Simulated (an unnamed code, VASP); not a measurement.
## Cross-check of CdS (Greenockite) between VASP and the unnamed code

One calculation is typed for both programs; each brings its own data sets and cutoff. How far apart do they land? The cell comes out of the VASP series on this material, whose earlier steps may have relaxed, scaled or displaced it; both programs get it as it stands.

Main program and level: unnamed code; plane waves, with VASP 6.6.1 beside it; relaxation of cell and atoms at PBEsol and relaxation of cell and atoms at PBEsol with D3(BJ).

### 1. Starting point

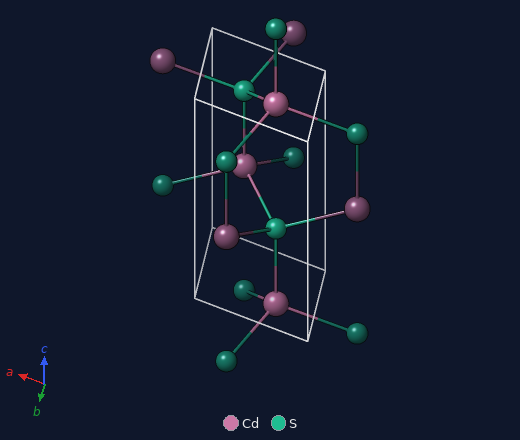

Start, viewed from a free direction; cadmium pink, sulfur teal. Some periodic images of atoms are drawn too.

### 2. The unnamed code: relaxation of cell and atoms, PBEsol

The unnamed code runs on its default PAW (the set named soft_2) files.

The relaxed volume is the usual yardstick between codes: its relative difference is about their pressure difference at one cell divided by the bulk modulus.

File input.yaml:

```yaml
crystal:
  lattice:
    - [4.1310798638, 0.0, 0.0]
    - [-2.0655399319, 3.5776201071, 0.0]
    - [0.0, 0.0, 6.7206946961]
  atoms:
    - { symbol: Cd, position: [0.6666666667, 0.3333333333, 0.4992762409] }
    - { symbol: Cd, position: [0.3333333333, 0.6666666667, 0.9992762409] }
    - { symbol: S, position: [0.6666666667, 0.3333333333, 0.8757237591] }
    - { symbol: S, position: [0.3333333333, 0.6666666667, 0.3757237591] }
hamiltonian:
  xc: pbesol
  pseudopotentials: { kind: paw }
kpoints:
  mp_grid: { grid: [6, 6, 4] }
scf:
  occupations: { method: gaussian, width: 0.03 }
relax:
  f_tol: 0.01
  max_steps: 60
  cell: { stress_tol: 0.05 }
output:
  forces: true
  stress: true
```

Launch:

```bash
> dft run input.yaml --threads 4 --pin off --max-ram 9216MiB --backend cpu --events-out ev --progress --plain --runs-dir out
```

Numbers of over 12 decimals in the logs are rounded to 6 here.

The log of the run:

```text
Engine: dft, aarch64-unknown-linux-gnu
Pseudopotentials: kind: paw
Pseudopotential: Cd, paw, valence charge 20, recommended cutoff 420 eV (normal), Cd.paw
Pseudopotential: S, paw, valence charge 6, recommended cutoff 420 eV (normal), S.paw
Functional definition: PBEsol
  exchange = pbesol_x
  correlation = pbesol_c
Crystal: 4 atoms, lattice volume = 99.328 Å³
Basis set: ecut = 420 eV, 1943 PW (Γ), exchange–correlation on 60×60×90 points (8 copies of the dense FFT grid, shifted against one another)
Bands: 32, of which v1, the nominal top of the filled ones, is band 26 counted from 1 (25 counted from 0)
Symmetry: 12 space group operations
Space group: P63mc (ITA 186), of the structure as read, at distance tolerance 4.6e-5 Å
k-points: 21 of 144 (time reversal used)
Non-local potential: Cd, projectors of the file, l = 0: 3, l = 1: 2, l = 2: 2, l = 3: 1
Non-local potential: S, projectors of the file, l = 0: 2, l = 1: 2, l = 2: 2
PAW form: soft (Blöchl's): semilocal exchange-correlation on the pseudo side does not see the compensation charge
PAW frozen core: Cd, regenerated for the run's functional, and the local potential with it (the file was generated under x = pbe(κ = 0.804, μ = 0.219515), c = pbe(β = 0.066725))
PAW frozen core: S, regenerated for the run's functional, and the local potential with it (the file was generated under x = pbe(κ = 0.804, μ = 0.219515), c = pbe(β = 0.066725))
PAW one-centre angular grid: Cd, 590 points (default); XC on 64 Gauss nodes
PAW one-centre angular grid: S, 110 points (default); XC on 64 Gauss nodes
Initial density: superposition of atomic densities (neutral atoms: chi_scale 0, normalization atom), corrected by the library's trained network
Initial wavefunctions: pseudopotential atomic-orbital guess
Functional: x = pbesol(κ = 0.804, μ = 0.123457), c = pbesol(β = 0.046)
SCF iter   1: F=—  HF=-18140.460054 eV  |F-HF|=—  |Δ(HF+E_count)|=         —  Δρ=5.16e-3  dr2=3.56e-2  ethr=1.77e-3  ⟨swp⟩=6.2  Hψ=2727  notcnv=0
preconditioner: auto → Resta (q_TF=auto, 2.449 Å⁻¹)  ε∞=4.8  [insulator: Δε(μ)=1.014 eV  Ē_g=11.527 eV  σ=0.030 eV  W_gap=1.00  n_scr=22 (ndim 8)  ℏωp=22.4 eV  f_vac=0.127  D(μ)=0.00/eV (n_scr^D=0)  ε∞_Penn≈4.8]
SCF iter   2: F=—  HF=-18140.451401 eV  |F-HF|=—  |Δ(HF+E_count)|=   8.65e-3  Δρ=1.98e-3  dr2=6.17e-3  ethr=6.84e-5  ⟨swp⟩=2.9  Hψ=1271  notcnv=0  defer=35
SCF iter   3: F=—  HF=-18140.449851 eV  |F-HF|=—  |Δ(HF+E_count)|=   1.55e-3  Δρ=4.64e-4  dr2=2.52e-4  ethr=1.19e-5  ⟨swp⟩=2.0  Hψ=984  notcnv=0  defer=35
SCF iter   4: F=—  HF=-18140.449910 eV  |F-HF|=—  |Δ(HF+E_count)|=   5.91e-5  Δρ=2.00e-4  dr2=5.70e-5  ethr=4.84e-7  ⟨swp⟩=2.8  Hψ=1024  notcnv=0  defer=35
SCF iter   5: F=—  HF=-18140.449920 eV  |F-HF|=—  |Δ(HF+E_count)|=   9.78e-6  Δρ=5.02e-5  dr2=3.48e-6  ethr=1.10e-7  ⟨swp⟩=2.6  Hψ=1093  notcnv=0  defer=35
SCF iter   6: F=—  HF=-18140.449927 eV  |F-HF|=—  |Δ(HF+E_count)|=   7.12e-6  Δρ=1.38e-5  dr2=2.67e-7  ethr=6.69e-9  ⟨swp⟩=2.0  Hψ=1015  notcnv=0  defer=35
SCF iter   7: F=-18140.449928 eV  HF=-18140.449928 eV  |F-HF|=3.38e-8  |Δ(HF+E_count)|=   6.31e-7  Δρ=3.05e-6  dr2=1.33e-8  ethr=1.92e-10  ⟨swp⟩=4.1  Hψ=2230  notcnv=0
SCF 1 converged in 7 iterations: F = -18140.449928 eV  dr2 = 1.33e-8
  greatest PAW one-centre occupation: 1.000 electrons in one spin orbital (limit 2), on the Cd atom at site 1 (counted from 0), in its partial waves of l = 0
relax step   1: F+E_penalty+E_count = -18140.44992756 eV  Δ(F+E_penalty+E_count) = +0.000e0 eV  max|allowed force component| = 3.342e-3 eV/Å  Δτ_max = 0.0000 Å  P = -0.305 GPa  Ω = 99.328 Å³  (7 SCF iters, dr2 threshold 1.00e-7 eV, accepted)
[...]
relax step   2: F+E_penalty+E_count = -18140.45048029 eV  Δ(F+E_penalty+E_count) = -5.527e-4 eV  max|allowed force component| = 1.392e-3 eV/Å  Δτ_max = 0.0003 Å  P = +0.007 GPa  Ω = 98.817 Å³  energy of the carried Pulay correction = +7.248e-5 eV  (4 SCF iters, dr2 threshold 2.40e-7 eV, accepted)
[...]
relax step   3: F+E_penalty+E_count = -18140.45040411 eV  Δ(F+E_penalty+E_count) = +7.618e-5 eV  max|allowed force component| = 1.393e-3 eV/Å  Δτ_max = 0.0000 Å  P = +0.007 GPa  Ω = 98.817 Å³  stress off target by 1.39e-2 GPa  SCF on the basis re-selected at this cell (its energy is not comparable with the rows above)  (5 SCF iters)
basis re-selected at this cell: Δ(F+E_penalty+E_count) = +7.618e-5 eV, ΔP = -0.000 GPa vs the last step (what re-selecting the basis moved, of the pressure what is left beyond the Pulay correction that the steps carried, after the strain that the cell walked since its last selection, with what the two solves' SCF thresholds leave and, on support functions, any second-order correction that the steps lacked; it is no m [...]
SCF converged after 5 iterations
Free energy (F): -18140.450404 eV
Harris-Foulkes:  -18140.450404 eV  (|F-HF|=3.64e-11)
Internal energy: -18140.450404 eV  (E = F + TS)
E sigma→0 (E₀):  -18140.450404 eV
Fermi energy:    7.408913 eV
--- Per-component energies (eV) ---
  E_band       = -1015.372478
  E_kinetic    = 1222.754186
  E_local      = -8023.359049  (includes V_loc(G=0)·N_el)
  E_nonlocal   = 130.864554
  E_hartree    = 3680.022691
  E_xc         = -542.565582
  E_vxc        = -616.036864  (∫ρ·V_xc dr)
  E_paw        = -9196.466420  (= ΣΔE_a)
  E_vpaw       = -1089.640637  (= ΣTr[D̂ρ^β])
  E_aug_tail   = 0.000029  (compensation charges beyond the density's cutoff)
  E_ewald      = -5412.508629
  E_core_change = 0.807818  (= ΣΔE_core)
  E_smearing   = -0.000000  (= −TS)
  E_closure    = 0.000000  (closes the sum)
  Σ components = -18140.450404   (vs F -18140.450404, Δ=0.00e0)
--- Forces (eV/Å), atoms counted from 1 ---
  atom   1  Cd     0.00000000    -0.00000000    -0.00139283
  atom   2  Cd    -0.00000000     0.00000000    -0.00139283
  atom   3  S      0.00000000    -0.00000000     0.00139309
  atom   4  S     -0.00000000     0.00000000     0.00139309
  max |Σ_I F_I| component: 5.12e-7 eV/Å
--- Stress (GPa, compression-positive) ---
        0.003710       0.000000      -0.000000
        0.000000       0.003710       0.000000
       -0.000000       0.000000       0.013916
  P = ⅓ Tr σ = 0.0071 GPa (0.071 kbar)
--- Relaxed structure (2 steps of the walk, 2 accepted, 1 SCFs on fresh bases) ---
  F+E_penalty+E_count = -18140.45040411 eV   max|allowed force component| = 1.393e-3 eV/Å   (the final SCF, on the basis selected at the relaxed cell)
  cell:  # Å, volume = 98.8173 Å³
    - [4.124212, 0.0, 0]
    - [-2.062106, 3.571673, -2.30969523986647e-19]
    - [0, -4.338849873228192e-19, 6.708419]
  atoms:
    - { symbol: Cd, position: [0.666667, 0.333333, 0.499232] }
    - { symbol: Cd, position: [0.333333, 0.666667, 0.999232] }
    - { symbol: S, position: [0.666667, 0.333333, 0.875768] }
    - { symbol: S, position: [0.333333, 0.666667, 0.375768] }
```

It took 3 s on 4 threads of Arm Neoverse V2, shared host; peak memory 0.38 GiB; 11 s of CPU time.

### 3. VASP: relaxation of cell and atoms, PBEsol

The same cell, functional, mesh and smearing now go to VASP, with its own data sets and cutoff.

Lines of VASP's logs that name or quote its potential files are left out.

File INCAR:

```
SYSTEM = CdS
PREC = Accurate
ENCUT = 450
EDIFF = 1E-06
NELM = 100
ISMEAR = 0
SIGMA = 0.03
LREAL = .FALSE.
ALGO = Normal
GGA = PS
NBANDS = 24
LORBIT = 11
LWAVE = .FALSE.
LCHARG = .FALSE.
KPAR = 4
IBRION = 2
NSW = 50
ISIF = 3
EDIFFG = -0.006
```

File POSCAR:

```
CdS
1.0
    4.1310798638      0.0000000000      0.0000000000
   -2.0655399319      3.5776201071      0.0000000000
    0.0000000000      0.0000000000      6.7206946961
Cd S
2 2
Direct
    0.6666666667      0.3333333333      0.4992762409
    0.3333333333      0.6666666667      0.9992762409
    0.6666666667      0.3333333333      0.8757237591
    0.3333333333      0.6666666667      0.3757237591
```

File KPOINTS:

```
Automatic mesh
0
Gamma
6 6 4
0 0 0
```

The projector-augmented-wave data sets are Cd and S (PBE family, release 64).

Launch:

```bash
> mpirun -np 4 vasp_std
```

The log of the run:

```text
[banner, memory and clock lines left out]
running    4 mpi-ranks, on    1 nodes
 distrk:  each k-point on    1 cores,    4 groups
 distr:  one band on    1 cores,    1 groups

 POSCAR found type information on POSCAR CdS
 POSCAR found :  2 types and       4 ions
|                                                                             |
|               ----> ADVICE to this user running VASP <----                  |
|                                                                             |
|     You enforced a specific xc type in the INCAR file but a different       |
|     [... a line on the potential file left out ...]
|     I HOPE YOU KNOW WHAT YOU ARE DOING!                                     |
|                                                                             |

 LDA part: xc-table for (Slater+PW92), standard interpolation
 POSCAR, INCAR and KPOINTS ok, starting setup
 FFT: planning ... GRIDC
 FFT: planning ... GRID_SOFT
 FFT: planning ... GRID
 WAVECAR not read
 entering main loop
       N       E                     dE             d eps       ncg     rms          rms(c)
DAV:   1     0.227232899470E+03    0.22723E+03   -0.16537E+04  1008   0.123E+03
DAV:   2    -0.321296394008E+01   -0.23045E+03   -0.22416E+03  1192   0.319E+02
DAV:   3    -0.145191893680E+02   -0.11306E+02   -0.11269E+02  1232   0.730E+01
DAV:   4    -0.146253028257E+02   -0.10611E+00   -0.10608E+00  1200   0.695E+00
DAV:   5    -0.146272286666E+02   -0.19258E-02   -0.19258E-02  1240   0.886E-01    0.110E+01
DAV:   6    -0.136580592347E+02    0.96917E+00   -0.20969E+00  1360   0.163E+01    0.865E+00
DAV:   7    -0.136382570393E+02    0.19802E-01   -0.73387E-01  1096   0.484E+00    0.379E+00
DAV:   8    -0.136309926587E+02    0.72644E-02   -0.10957E-01  1248   0.345E+00    0.516E-01
DAV:   9    -0.136290858816E+02    0.19068E-02   -0.19075E-02  1240   0.178E+00    0.148E-01
DAV:  10    -0.136290668662E+02    0.19015E-04   -0.13137E-03  1256   0.391E-01    0.899E-02
DAV:  11    -0.136290861136E+02   -0.19247E-04   -0.10660E-04  1256   0.665E-02    0.915E-02
DAV:  12    -0.136290961609E+02   -0.10047E-04   -0.13904E-05  1200   0.235E-02    0.625E-02
DAV:  13    -0.136291630405E+02   -0.66880E-04   -0.77649E-05  1048   0.454E-02    0.568E-02
DAV:  14    -0.136291588223E+02    0.42182E-05   -0.68578E-06  1256   0.330E-02    0.454E-02
DAV:  15    -0.136291544776E+02    0.43447E-05   -0.18600E-05  1128   0.192E-02    0.174E-02
DAV:  16    -0.136291544893E+02   -0.11760E-07   -0.40359E-07   632   0.428E-03
   1 F= -.13629154E+02 E0= -.13629154E+02  d E =-.136292E+02
 curvature:   0.00 expect dE= 0.000E+00 dE for cont linesearch  0.000E+00
 trial: gam= 0.00000 g(F)=  0.102E-05 g(S)=  0.442E-05 ort = 0.000E+00 (trialstep = 0.100E+01)
 search vector abs. value=  0.544E-05
 reached required accuracy - stopping structural energy minimisation
```

OUTCAR, selected parts (step 3):

```text
ion  position               nearest neighbor table
   1  0.667  0.333  0.499-   4 2.53   4 2.53   4 2.53   3 2.53
   2  0.333  0.667  0.999-   3 2.53   3 2.53   3 2.53   4 2.53
   3  0.667  0.333  0.876-   2 2.53   2 2.53   2 2.53   1 2.53
   4  0.333  0.667  0.376-   1 2.53   1 2.53   1 2.53   2 2.53

  LATTYP: Found a hexagonal cell.
 ALAT       =     4.1310798638
 C/A-ratio  =     1.6268614788

 Subroutine GETGRP returns: Found 12 space group operations
 (whereof  6 operations were pure point group operations)

The static configuration has the point symmetry C_3v.
 The point group associated with its full space group is C_6v.

 Found     21 irreducible k-points:

   k-points           NKPTS =     21   k-points in BZ     NKDIM =     21   number of bands    NBANDS=     24

   dimension x,y,z NGX =    30 NGY =   30 NGZ =   48
   dimension x,y,z NGXF=    60 NGYF=   60 NGZF=   96

   ENCUT  =  450.0 eV  33.07 Ry    5.75 a.u.   7.15  7.15 11.62*2*pi/ulx,y,z

   NELECT =      36.0000    total number of electrons

 k-points in reciprocal lattice and weights: Automatic mesh
   0.00000000  0.00000000  0.00000000       0.007
   0.16666667  0.00000000  0.00000000       0.042
   0.33333333  0.00000000  0.00000000       0.042
   0.50000000  0.00000000  0.00000000       0.021
   0.16666667  0.16666667  0.00000000       0.042
   0.33333333  0.16666667  0.00000000       0.083
   0.33333333  0.33333333  0.00000000       0.014
   0.00000000  0.00000000  0.25000000       0.014
   0.16666667  0.00000000  0.25000000       0.083
[...]
0.33333333  0.16666667  0.50000000       0.083
   0.33333333  0.33333333  0.50000000       0.014

 average (electrostatic) potential at core
       1 -39.1853       2 -39.1853       3 -89.3034       4 -89.3034

 E-fermi :   1.3430

 k-point     1 :       0.0000    0.0000    0.0000
  band No.  band energies     occupation
    ...
     14       0.4295      2.00000
     15       0.4295      2.00000
     16       1.1564      2.00000
     17       1.2034      2.00000
     18       1.2034      2.00000
     19       2.2877      0.00000
     20       3.8784      0.00000
     21       7.5800      0.00000
     22       7.5800      0.00000
     23       7.8845      0.00000
    ...

 k-point     2 :       0.1667    0.0000    0.0000
  band No.  band energies     occupation
    ...
     14      -0.5723      2.00000
     15      -0.0381      2.00000
     16       0.1038      2.00000
     17       0.9501      2.00000
     18       1.0098      2.00000
     19       3.4640      0.00000
     20       4.7668      0.00000
     21       6.8492      0.00000
     22       7.9099      0.00000
     23       7.9553      0.00000
    ...

 k-point     3 :       0.3333    0.0000    0.0000
  band No.  band energies     occupation
    ...
     14      -1.8312      2.00000
     15      -1.3904      2.00000
     16      -0.4590      2.00000
     17       0.3564      2.00000
     18       0.6214      2.00000
     19       4.5480      0.00000
     20       5.0924      0.00000
     21       6.4622      0.00000
     22       7.3130      0.00000
     23       8.2040      0.00000
    ...

  Total       -0.0135396     -0.0135396      0.0003085      0.0000000      0.0000000      0.0000000
  in kB       -0.2183955     -0.2183955      0.0049758      0.0000000      0.0000000      0.0000000
  external PRESSURE =      -0.1439384 kB  Pullay stress =       0.0000000 kB

  energy-cutoff  :      450.00
  volume of cell :       99.33
      direct lattice vectors                 reciprocal lattice vectors
     4.131079864  0.000000000  0.000000000     0.242067458  0.139757712  0.000000000
    -2.065539932  3.577620107  0.000000000     0.000000000  0.279515424  0.000000000
     0.000000000  0.000000000  6.720694696     0.000000000  0.000000000  0.148794142

 POSITION                                       TOTAL-FORCE (eV/Angst)
 -----------------------------------------------------------------------------------
      2.06554      1.19254      3.35548         0.000000     -0.000000     -0.002300
     -0.00000      2.38508      6.71583        -0.000000      0.000000     -0.002300
      2.06554      1.19254      5.88547         0.000000     -0.000000      0.002300
     -0.00000      2.38508      2.52512        -0.000000      0.000000      0.002300
 -----------------------------------------------------------------------------------
    total drift:                               -0.000000     -0.000000      0.000547

  FREE ENERGIE OF THE ION-ELECTRON SYSTEM (eV)
  ---------------------------------------------------
  free  energy   TOTEN  =       -13.6291544893 eV

  energy  without entropy=      -13.6291544893  energy(sigma->0) =      -13.62915449

 reached required accuracy - stopping structural energy minimisation

 total charge
# of ion       s       p       d       tot
------------------------------------------
    1        0.430   0.330   9.560  10.320
    2        0.430   0.330   9.560  10.320
    3        1.318   2.376   0.000   3.693
    4        1.318   2.376   0.000   3.693
--------------------------------------------------
tot          3.495   5.412  19.121  28.028

[... 3 further parts left out ...]
```

### 4. Comparison

Known differences besides the PAW data sets themselves: both relaxations stop at a tolerance, which leaves soft axes loose, and VASP keeps its plane-wave basis; the data sets hold 52 valence electrons in the unnamed code (default PAW (the set named soft_2) files) and 36 in VASP; the cutoff is 420 eV in the unnamed code and 450 eV in VASP; the unnamed code makes its cores anew for this functional, VASP keeps those of its PBE data sets; VASP leaves aspherical gradient terms in its spheres out (LASPH is not set), the unnamed code keeps them; the unnamed code adds a Pulay correction to the stress that steers its cell, VASP none. Total energies have different zeros and are not compared.

Compared:

```tsv
quantity	unnamed code	VASP	difference
volume (Å³)	98.82	99.33	-0.51 %
edge a after relaxation, in the typed setting (Å)	4.124	4.131	-0.17 %
edge c after relaxation, in the typed setting (Å)	6.708	6.721	-0.18 %
```

The walks stopped with 0.01 GPa left in the unnamed code and -0.01 GPa in VASP; each walk ends within a tolerance, so the volume difference is uncertain by about these residues over the bulk modulus, most in soft cells.

(Part 1 of 2 ends here.)

[Lines on the potential files, build, host, timing and source positions are cut from VASP's logs without a mark.]

[Logs are printed without paths, hosts, clocks, repeated set-up lines and the standing remarks that a program may print on its own settings, such as how far it seeks lower states.]

[Hosts, paths, dates, database ids (printed as entryN), source tags and the programs' standing remarks are cut or masked in the printed files.]
